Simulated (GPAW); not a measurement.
# The Ti K edge of TiAu: what the core hole does

TiAu, cubic, space group Pm3̄m (No. 221), with a = 3.254 Å. Nearest to the absorbing atom are eight Au at 2.82 Å and six Ti at 3.25 Å. The Ti K edge was computed with LDA in GPAW, from dipole transitions into the empty bands. Each line is drawn as a Gaussian of 0.94 eV full width that widens to 3.5 eV at 25 eV.

Both curves are for the same site and scaled to the same mean over the first 20 eV, so a change of the whole doesn't show. Each counts energy from its own Fermi level.

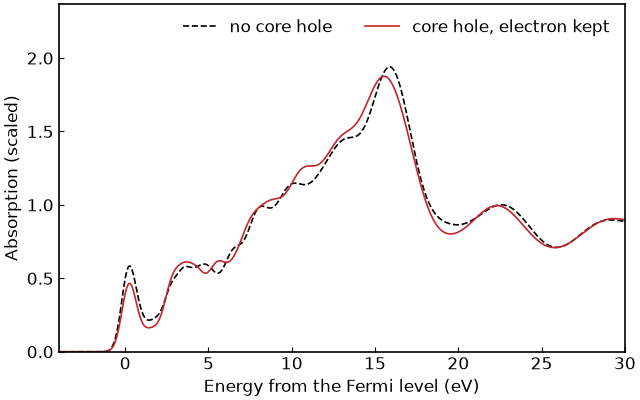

Point by point the curves differ by up to 7 % of the greatest height. A strong maximum moves from 15.9 to 15.5 eV. Quadrupole transitions into the 3d states, which add to the pre-edge, are left out. Only 5.6 Å part a hole from its images, so a larger cell could change the shape somewhat.

Wall times of the underlying runs (GPAW, LDA, TiAu, cutoff 430 eV), all on 4 MPI ranks of Intel Xeon Platinum 8488C (Sapphire Rapids), shared host:

| run | atoms | k-mesh | spectrum's k-mesh | empty bands | core hole | wall time |
| --- | --- | --- | --- | --- | --- | --- |
| SCF | 2 | 8×8×8 | – | – | – | 5.4 s |
| core-level spectrum | 2 | 10×10×10 | 8×8×8 | 29 | – | 11 s |
| core-level spectrum | 8 | 5×5×5 | 6×6×6 | 105 | XCH | 77 s |
